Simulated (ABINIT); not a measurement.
# Diamond (Fd-3m, 2 atoms a cell): a self-consistent loop beyond G0W0, cycle by cycle

Aim: iterate the self-energy on Diamond (Fd-3m, 2 atoms a cell) and follow the gap from cycle to cycle.

Method: LDA and many-body steps on it, plane waves, in ABINIT 10.8.3.

**The experiments to reproduce.**

- Gap 5.5 eV: band gap, experimental literature value; bulk crystal (quoted in “Fermi level pinning by defects can explain the large reported carbon 1s binding energy variations in diamond”, 2019, arxiv:1902.02958).

- Gap 5.47 eV: experimental band gap used as input; bulk crystal (quoted in “Enhanced Electron Emission Performance and Air‐Surface Stability in ScO‐Terminated Diamond for Thermionic Energy Converters”, 2024, pmc:11600692).

**1. The starting structure**

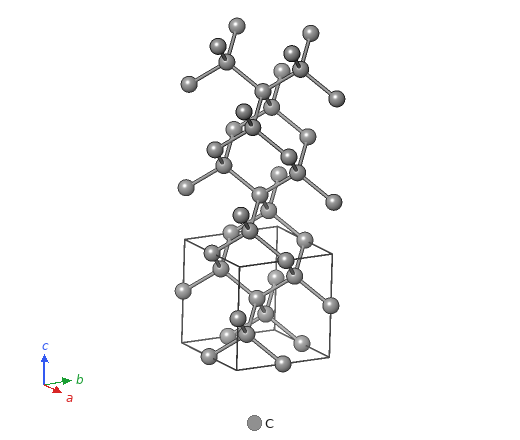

The starting structure, seen slightly off an axis (carbon grey). 1×1×3 cells are drawn. This picture shows the conventional cell, with its axes. Some periodic images of atoms are drawn too.

The cell and positions come from the Crystallography Open Database and are kept as given unless a step says otherwise.

**2. Empty states on the mesh, 6×6×6 mesh, 30 bands**

This step: ABINIT 10.8.3; DFT, LDA, plane waves, norm-conserving pseudopotentials.

The sums over transitions need many empty states on a uniform mesh; this step solves for them.

run.abi

```
acell 3*1.0 Angstrom
rprim 
  -0.000000000000 1.783370000000 1.783370000000
  1.783370000000 -0.000000000000 1.783370000000
  1.783370000000 1.783370000000 0.000000000000
ntypat 1
znucl 6
natom 2
typat 1 1
xred 
  -0.000000000000 0.000000000000 0.000000000000
  0.250000000000 0.250000000000 0.250000000000
pp_dirpath "pseudos"
pseudos "C.upf"
ecut 37
ngkpt 6 6 6
nshiftk 1
shiftk 0 0 0
kptopt 1
chksymbreak 0
irdden 1
istwfk *1
nband 30
prtvol 0
optdriver 6
gwr_task "HDIAGO"
paral_kgb 0
occopt 1
indata_prefix "in"
outdata_prefix "out"
tmpdata_prefix "tmp"
```

The run is started by

```bash
$ OMP_NUM_THREADS=1 mpirun -n 4 abinit run.abi > log
```

The log of the run:

```text
.Version 10.8.3 of ABINIT. v10.8.2 released Aug 2026.

 Symmetries : space group Fd -3 m (#227); Bravais cF (face-center cubic)
[... echo of the input left out ...]
== DATASET  1 ==================================================================
-   mpi_nproc: 4, omp_nthreads: 1 (-1 if OMP is not activated)

--- !DatasetInfo
iteration_state: {dtset: 1, }
dimensions: {natom: 2, nkpt: 16, mband: 30, nsppol: 1, nspinor: 1, nspden: 1, mpw: 869, }
cutoff_energies: {ecut:  37.0, pawecutdg:  -1.0, }
[...]
Indirect band gap semiconductor
 Fundamental gap:     4.162 (eV)
   VBM:    10.035 (eV) at k: [ 0.0000E+00,  0.0000E+00,  0.0000E+00]
   CBM:    14.197 (eV) at k: [ 3.3333E-01,  3.3333E-01,  0.0000E+00]
 Direct gap:         5.561 (eV) at k: [ 0.0000E+00,  0.0000E+00,  0.0000E+00]

== END DATASET(S) ==============================================================
================================================================================

 -outvars: echo values of variables after computation  --------
           etotal      0.0000000000E+00
            nband          30
             nkpt          16
          spgroup         227
 [... the other variables as echoed above ...]

 Calculation completed.
```

The job ended after 6.5 s (4 MPI ranks of Arm Neoverse N1, shared host; peak memory 0.39 GiB).

This step gave:

- gap: 4.162 eV
- k of the valence top: 0, 0, 0
- k of the conduction bottom: 0.3333, 0.3333, 0
- least direct gap: 5.561 eV
- k points computed: 16
- lowest point of the top converged band, above the valence top: 53.2144 eV

On this mesh the gap is 4.162 eV.

The density comes from a self-consistent run that is not shown.

**3. Screening, 6×6×6 mesh, 22 bands, screening to 108.8 eV**

The RPA dielectric matrix is built and inverted for each q.

This step: RPA screening on LDA, plane waves, norm-conserving pseudopotentials.

run.abi: that of step 2 with these lines changed.

```diff
@@ -20,10 +20,11 @@
 chksymbreak 0
-irdden 1
 istwfk *1
-nband 30
-prtvol 0
-optdriver 6
-gwr_task "HDIAGO"
-paral_kgb 0
 occopt 1
+irdwfk 1
+optdriver 3
+nband 22
+ecuteps 4
+inclvkb 2
+awtr 1
+symchi 1
 indata_prefix "in"
```

The log of the run:

```text
.Version 10.8.3 of ABINIT. v10.8.2 released Aug 2026.

 Symmetries : space group Fd -3 m (#227); Bravais cF (face-center cubic)
[... echo of the input left out ...]
== DATASET  1 ==================================================================
-   mpi_nproc: 4, omp_nthreads: 1 (-1 if OMP is not activated)

--- !DatasetInfo
iteration_state: {dtset: 1, }
dimensions: {natom: 2, nkpt: 16, mband: 22, nsppol: 1, nspinor: 1, nspden: 1, mpw: 869, }
cutoff_energies: {ecut:  37.0, pawecutdg:  -1.0, }
electrons: {nelect:   8.00000000E+00, charge:   0.00000000E+00, occopt:   1.00000000E+00, tsmear:   1.00000000E-02, }

 SCREENING: Calculation of the susceptibility and dielectric matrices

 Based on a program developped by R.W. Godby, V. Olevano, G. Onida, and L. Reining.
 Incorporated in ABINIT by V. Olevano, G.-M. Rignanese, and M. Torrent.
.Using double precision arithmetic ; gwpc =  8

[... cell and pseudopotentials left out ...]
--------------------------------------------------------------------------------

 ==== K-mesh for the wavefunctions ====
 Number of points in the irreducible wedge :    16
[... list of points left out ...]
 Together with 48 symmetry operations and time-reversal symmetry
 yields   216 points in the full Brillouin Zone.

 ==== Q-mesh for the screening function ====
 Number of points in the irreducible wedge :    16
[... list of points left out ...]
 Together with 48 symmetry operations and time-reversal symmetry
 yields   216 points in the full Brillouin Zone.

 setmesh: FFT mesh size selected  =    20x   20x   20
          total number of points  =         8000

 vcoul_init : cutoff-mode = AUXILIARY_FUNCTION
 q-points for optical limit:   1
     1)      0.000010    0.000020    0.000030

- screening: taking advantage of time-reversal symmetry
- Maximum band index for partially occupied states nbvw = 4
- Remaining bands to be divided among processors   nbcw = 18
- Number of bands treated by each node ~4

 Number of electrons calculated from density =    8.0000; Expected =    8.0000
 average of density, n =  0.104505
 r_s =    1.3170
 omega_plasma =   31.1835 [eV]

 calculating chi0 at frequencies [eV] :
  1    0.000000E+00    0.000000E+00
  2    0.000000E+00    3.118352E+01

--------------------------------------------------------------------------------
  q-point number  1        q = ( 0.000000, 0.000000, 0.000000) [r.l.u.]
--------------------------------------------------------------------------------
[... chi0 elements left out ...]
 For q-point:  0.000010 0.000020 0.000030
  dielectric constant =   5.9709
  dielectric constant without local fields =   6.2193

  Average fulfillment of the sum rule on Im[epsilon] for q-point    1 :     53.03  [%]
[... wings left out ...]
  q-point number  2        q = ( 0.166667, 0.000000, 0.000000) [r.l.u.]
--------------------------------------------------------------------------------
[... chi0 elements left out ...]
  Average fulfillment of the sum rule on Im[epsilon] for q-point    2 :     87.80  [%]

 [... 14 further q-points ...]
```

Run time: 5.8 s. Hardware: 4 MPI ranks; peak memory 0.35 GiB; 23 s of CPU time.

This step gave:

```
ε∞ with local fields, on this mesh, along the program's q direction : 5.971
the same without local fields                                       : 6.219
plasma frequency                                                    : 31.18 eV
plane waves in the screening matrix                                 : 27
```

Local fields lower ε∞ by 4 %. On a Γ-centred mesh this coarse the value itself is usually too large, while a short band sum pulls it down.

**4. G0W0**

The self-energy is evaluated for the states that the input lists, and the levels follow from it, in one-shot runs by the linearised quasiparticle equation.

This step: G0W0 on LDA, plane waves, norm-conserving pseudopotentials.

run.abi: that of step 3 with these lines changed.

```diff
@@ -23,8 +23,17 @@
 irdwfk 1
-optdriver 3
+optdriver 4
 nband 22
+gwcalctyp 0
+ecutsigx 37
+symsigma 1
+nkptgw 2
+kptgw 
+  0.0000000000 0.0000000000 0.0000000000
+  0.3333333333 0.3333333333 0.0000000000
+bdgw 
+  2 7
+  3 6
 ecuteps 4
-inclvkb 2
-awtr 1
-symchi 1
+irdscr 1
+ppmodel 1
 indata_prefix "in"
```

The log of the run:

```text
.Version 10.8.3 of ABINIT. v10.8.2 released Aug 2026.

 Symmetries : space group Fd -3 m (#227); Bravais cF (face-center cubic)
[... echo of the input left out ...]
== DATASET  1 ==================================================================
-   mpi_nproc: 4, omp_nthreads: 1 (-1 if OMP is not activated)

--- !DatasetInfo
iteration_state: {dtset: 1, }
dimensions: {natom: 2, nkpt: 16, mband: 22, nsppol: 1, nspinor: 1, nspden: 1, mpw: 869, }
cutoff_energies: {ecut:  37.0, pawecutdg:  -1.0, }
electrons: {nelect:   8.00000000E+00, charge:   0.00000000E+00, occopt:   1.00000000E+00, tsmear:   1.00000000E-02, }

 SIGMA: Calculation of the GW corrections

 Based on a program developped by R.W. Godby, V. Olevano, G. Onida, and L. Reining.
 Incorporated in ABINIT by V. Olevano, G.-M. Rignanese, and M. Torrent.
.Using double precision arithmetic ; gwpc =  8

[... cell and pseudopotentials left out ...]
--------------------------------------------------------------------------------

 ==== K-mesh for the wavefunctions ====
 Number of points in the irreducible wedge :    16
[... list of points left out ...]
 Together with 48 symmetry operations and time-reversal symmetry
 yields   216 points in the full Brillouin Zone.

 ==== Q-mesh for screening function ====
 Number of points in the irreducible wedge :    16
[... list of points left out ...]
 Together with 48 symmetry operations and time-reversal symmetry
 yields   216 points in the full Brillouin Zone.

 vcoul_init : cutoff-mode = AUXILIARY_FUNCTION
 q-points for optical limit:   1
     1)      0.000010    0.000020    0.000030
 setmesh: FFT mesh size selected  =    32x   32x   32
          total number of points  =        32768

 Number of electrons calculated from density =    8.0000; Expected =    8.0000
 average of density, n =  0.104505
 r_s =    1.3170
 omega_plasma =   31.1835 [eV]

 === KS Band Gaps ===
  >>>> For spin  1
   Minimum direct gap =   5.5609 [eV], located at k-point      :   0.0000  0.0000  0.0000
   Fundamental gap    =   4.1619 [eV], Top of valence bands at :   0.0000  0.0000  0.0000
                                       Bottom of conduction at :   0.3333  0.3333  0.0000
 SIGMA fundamental parameters:
 PLASMON POLE MODEL  1
 number of plane-waves for SigmaX                  869
 number of plane-waves for SigmaC and W             27
 number of plane-waves for wavefunctions           869
 number of bands                                    22
 number of independent spin polarizations            1
 number of spinorial components                      1
 number of k-points in IBZ                          16
 number of q-points in IBZ                          16
 number of symmetry operations                      48
 number of k-points in BZ                          216
 number of q-points in BZ                          216
 number of frequencies for dSigma/dE                 9
 frequency step for dSigma/dE [eV]                0.25
 number of omega for Sigma on real axis              0
 max omega for Sigma on real axis  [eV]           0.00
 zcut for avoiding poles [eV]                     0.10

 EPSILON^-1 parameters (SCR file):
 dimension of the eps^-1 matrix on file             27
 dimension of the eps^-1 matrix used                27
 number of plane-waves for wavefunctions           869
 number of bands                                    22
 number of q-points in IBZ                          16
 number of frequencies                               2
 number of real frequencies                          1
 number of imag frequencies                          1

 matrix elements of self-energy operator (all in [eV])

 Perturbative Calculation

--- !SelfEnergy_ee
iteration_state: {dtset: 1, }
kpoint     : [   0.000,    0.000,    0.000, ]
spin       : 1
KS_gap     :    5.561
QP_gap     :    7.214
Delta_QP_KS:    1.653
data: !SigmaeeData |
     Band     E0 <VxcDFT>   SigX SigC(E0)      Z dSigC/dE  Sig(E)    E-E0       E
        2  10.035 -16.825 -19.311   2.417   0.835  -0.197 -16.882  -0.057   9.978
        3  10.035 -16.825 -19.311   2.417   0.835  -0.197 -16.882  -0.057   9.978
        4  10.035 -16.825 -19.311   2.417   0.835  -0.197 -16.882  -0.057   9.978
        5  15.596 -15.621  -9.487  -4.227   0.837  -0.195 -14.025   1.596  17.192
        6  15.596 -15.621  -9.487  -4.227   0.837  -0.195 -14.025   1.596  17.192
        7  15.596 -15.621  -9.487  -4.227   0.837  -0.195 -14.025   1.596  17.192

--- !SelfEnergy_ee
iteration_state: {dtset: 1, }
kpoint     : [   0.333,    0.333,    0.000, ]
spin       : 1
KS_gap     :    9.488
QP_gap     :   11.161
Delta_QP_KS:    1.673
data: !SigmaeeData |
     Band     E0 <VxcDFT>   SigX SigC(E0)      Z dSigC/dE  Sig(E)    E-E0       E
        3   4.709 -15.944 -20.324   3.779   0.822  -0.217 -16.437  -0.493   4.216
        4   4.709 -15.944 -20.324   3.779   0.822  -0.217 -16.437  -0.493   4.216
        5  14.197 -14.412  -8.811  -4.205   0.845  -0.184 -13.233   1.180  15.377
        6  17.756 -13.422  -7.015  -4.943   0.845  -0.184 -12.186   1.237  18.993

== END DATASET(S) ==============================================================
================================================================================

 -outvars: echo values of variables after computation  --------
           etotal      0.0000000000E+00
            nband          22
             nkpt          16
          spgroup         227
 [... the other variables as echoed above ...]

 Calculation completed.
```

Wall time 2.4 s (4 MPI ranks); peak memory 0.12 GiB.

Numbers from this step:

```
G0W0 gap on the points computed              : 5.399 eV
starting gap on the mesh                     : 4.162 eV
k of the valence top                         : 0, 0, 0
k of the conduction bottom                   : 0.3333, 0.3333, 0
Z at the valence top                         : 0.835
Z at the conduction bottom                   : 0.845
least direct G0W0 gap on the computed points : 7.214 eV
```

The gap on the mesh goes from 4.16 eV to 5.40 eV, a correction of +1.24 eV.

**5. Self-consistent COHSEX, cycle 1**

This step: self-consistent COHSEX on LDA, plane waves, norm-conserving pseudopotentials.

run.abi: that of step 4 with these lines changed.

```diff
@@ -25,15 +25,42 @@
 nband 22
-gwcalctyp 0
+gwcalctyp 27
 ecutsigx 37
-symsigma 1
-nkptgw 2
+symsigma 0
+nkptgw 16
 kptgw 
   0.0000000000 0.0000000000 0.0000000000
+  0.1666666667 0.0000000000 0.0000000000
+  0.3333333333 0.0000000000 0.0000000000
+  0.5000000000 0.0000000000 0.0000000000
+  0.1666666667 0.1666666667 0.0000000000
+  0.3333333333 0.1666666667 0.0000000000
+  0.5000000000 0.1666666667 0.0000000000
+  -0.3333333333 0.1666666667 0.0000000000
+  -0.1666666667 0.1666666667 0.0000000000
   0.3333333333 0.3333333333 0.0000000000
+  0.5000000000 0.3333333333 0.0000000000
+  -0.3333333333 0.3333333333 0.0000000000
+  0.5000000000 0.5000000000 0.0000000000
+  0.5000000000 0.3333333333 0.1666666667
+  -0.3333333333 0.3333333333 0.1666666667
+  -0.3333333333 0.5000000000 0.1666666667
 bdgw 
-  2 7
-  3 6
+  1 14
+  1 14
+  1 14
+  1 14
+  1 14
+  1 14
+  1 14
+  1 14
+  1 14
+  1 14
+  1 14
+  1 14
+  1 14
+  1 14
+  1 14
+  1 14
 ecuteps 4
 irdscr 1
-ppmodel 1
 indata_prefix "in"
```

The log of the run:

```text
.Version 10.8.3 of ABINIT. v10.8.2 released Aug 2026.

 Symmetries : space group Fd -3 m (#227); Bravais cF (face-center cubic)
[... echo of the input left out ...]
== DATASET  1 ==================================================================
-   mpi_nproc: 4, omp_nthreads: 1 (-1 if OMP is not activated)

--- !DatasetInfo
iteration_state: {dtset: 1, }
dimensions: {natom: 2, nkpt: 16, mband: 22, nsppol: 1, nspinor: 1, nspden: 1, mpw: 869, }
cutoff_energies: {ecut:  37.0, pawecutdg:  -1.0, }
electrons: {nelect:   8.00000000E+00, charge:   0.00000000E+00, occopt:   1.00000000E+00, tsmear:   1.00000000E-02, }

 SIGMA: Calculation of the GW corrections

 Based on a program developped by R.W. Godby, V. Olevano, G. Onida, and L. Reining.
 Incorporated in ABINIT by V. Olevano, G.-M. Rignanese, and M. Torrent.
.Using double precision arithmetic ; gwpc =  8

[... cell and pseudopotentials left out ...]
--------------------------------------------------------------------------------

 ==== K-mesh for the wavefunctions ====
 Number of points in the irreducible wedge :    16
[... list of points left out ...]
 Together with 48 symmetry operations and time-reversal symmetry
 yields   216 points in the full Brillouin Zone.

 ==== Q-mesh for screening function ====
 Number of points in the irreducible wedge :    16
[... list of points left out ...]
 Together with 48 symmetry operations and time-reversal symmetry
 yields   216 points in the full Brillouin Zone.

 vcoul_init : cutoff-mode = AUXILIARY_FUNCTION
 q-points for optical limit:   1
     1)      0.000010    0.000020    0.000030
 setmesh: FFT mesh size selected  =    32x   32x   32
          total number of points  =        32768

 Number of electrons calculated from density =    8.0000; Expected =    8.0000
[...]
QP_gap     :   17.410
Delta_QP_KS:    2.755
data: !SigmaeeData |
     Band     E_DFT   <VxcDFT>   E(N-1)  <Hhartree>   SigX  SigC[E(N-1)]    Z     dSigC/dE  Sig[E(N)]  DeltaE  E(N)_pert E(N)_diago
[...]
--- !SelfEnergy_ee
iteration_state: {dtset: 1, }
kpoint     : [  -0.333,    0.500,    0.167, ]
spin       : 1
KS_gap     :   16.036
QP_gap     :   18.941
Delta_QP_KS:    2.905
data: !SigmaeeData |
     Band     E_DFT   <VxcDFT>   E(N-1)  <Hhartree>   SigX  SigC[E(N-1)]    Z     dSigC/dE  Sig[E(N)]  DeltaE  E(N)_pert E(N)_diago
[...]
13    53.174   -13.734    53.174    66.908    -3.845    -9.017     1.000     0.000   -12.862     0.872    54.046    54.049
       14    53.174   -13.734    53.174    66.908    -3.845    -9.017     1.000     0.000   -12.862     0.872    54.046    54.051

 New Fermi energy :        3.929815E-01 Ha ,    1.069357E+01 eV
 New Exchange energy :    -3.190408E+00 Ha ,   -8.681543E+01 eV

 === QP Band Gaps ===
  >>>> For spin  1
   Minimum direct gap =   7.6370 [eV], located at k-point      :   0.0000  0.0000  0.0000
   Fundamental gap    =   5.9032 [eV], Top of valence bands at :   0.0000  0.0000  0.0000
                                       Bottom of conduction at :   0.3333  0.3333  0.0000

 writing QP data on file : out_QPS

 Convergence of QP corrections
 >>>>> For spin  1 <<<<<
.  kptgw no:  1; Maximum DeltaE = (  -4.927   0.000) for band index:  1
.  kptgw no:  2; Maximum DeltaE = (  -4.837   0.000) for band index:  1
.  kptgw no:  3; Maximum DeltaE = (  -4.575   0.000) for band index:  1
[...]
.  kptgw no: 15; Maximum DeltaE = (  -4.089   0.000) for band index:  1
.  kptgw no: 16; Maximum DeltaE = (  -3.858   0.000) for band index:  1

== END DATASET(S) ==============================================================
================================================================================

 -outvars: echo values of variables after computation  --------
           etotal      0.0000000000E+00
            nband          22
             nkpt          16
          spgroup         227
 [... the other variables as echoed above ...]

 Calculation completed.
```

It took 52 s on 4 MPI ranks; peak memory 0.84 GiB; 3.4 min of CPU time.

This step gave:

| Property | Result |
| --- | --- |
| quasiparticle gap on the mesh | 5.903 eV |
| gap of the density functional on the mesh | 4.162 eV |
| k of the valence top | 0, 0, 0 |
| k of the conduction bottom | 0.3333, 0.3333, 0 |
| Z at the valence top | 1 |
| Z at the conduction bottom | 1 |
| least direct quasiparticle gap on the computed points | 7.637 eV |

Against G0W0 in ABINIT (6×6×6 mesh, 22 bands, screening to 108.8 eV, Godby-Needs plasmon pole), the gap moves by +0.504 eV.

(Continued in part 2 of 3.)

[Paths, hosts, dates, memory and timing lines, banners, echoed tables and standing remarks are left out of the program output.]

[Logs are printed without paths, hosts, clocks, repeated set-up lines and the standing remarks that a program may print on its own settings, such as how far it seeks lower states.]

[Runs of the session that timed out or met a known fault of the program may be left out.]

[Hosts, paths, dates, database ids (printed as entryN), source tags and the programs' standing remarks are cut or masked in the printed files.]

[G0W0 gaps are taken among the corrected bands and points alone; a level outside them can change the order at an edge.]

[Where the unnamed code stands beside ABINIT at settings called matched, ABINIT's density can come from a denser mesh and the files from another edition; pairs whose starting gaps differed by over 0.03 eV were left out, so agreement reads better than it is.]
